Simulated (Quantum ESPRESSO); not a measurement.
# Zone-centre vibrations of ZrS₂

ZrS₂ in the trigonal space group P3̄m1, with a = 3.596 Å and c = 5.652 Å. The modes were computed with LDA in Quantum ESPRESSO (a plane-wave cutoff of 952 eV and 9 × 9 × 6 k-points), at the computed lattice constants. Each line is drawn with a width of 6 cm⁻¹, chosen for the plot; the lines are those of transverse modes, and the longitudinal ones of polar modes lie higher.

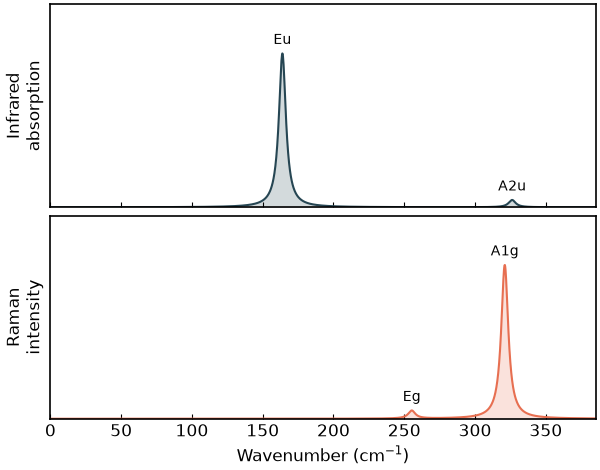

## Questions

1. At which wavenumber is the strongest infrared line?
2. How many lines does the infrared spectrum show, counting those above 3 % of the strongest?
3. Is there a mode that shows in both spectra, and what does that say about the crystal?

## Answers

1. 163.9 cm⁻¹.
2. Two, although there are 6 optical modes at the zone centre.
3. No. That fits a crystal with a centre of inversion.

| frequency (cm⁻¹) | modes | symmetry | infrared (strongest = 100) | Raman (strongest = 100) |
| --- | --- | --- | --- | --- |
| 163.9 | 2 | Eu | 100 | 0 |
| 255.3 | 2 | Eg | 0 | 5.2 |
| 321.0 | 1 | A1g | 0 | 100 |
| 326.2 | 1 | A2u | 4.7 | 0 |

Wall times in the study that this comes from, which may hold more runs than are used here (LDA, ZrS2, 3 atoms, k-mesh 9×9×6, cutoff 70 Ry), on shared hosts:

| program | run | hardware | wall time |
| --- | --- | --- | --- |
| Quantum ESPRESSO's pw.x | SCF | 8 MPI ranks of Intel Xeon at 2.70GHz | 28 s |
| Quantum ESPRESSO's ph.x | phonons by linear response | 8 MPI ranks of Intel Xeon at 2.70GHz | 20 min |
| Quantum ESPRESSO's dynmat.x | zone-centre modes, IR and Raman | 1 thread of Intel Xeon at 2.70GHz | 0.69 s |

Each time is that of one step. Some steps read the files of earlier runs, which need not all be listed here.

[This study's Quantum ESPRESSO runs used a patched development version (8.0dev).]
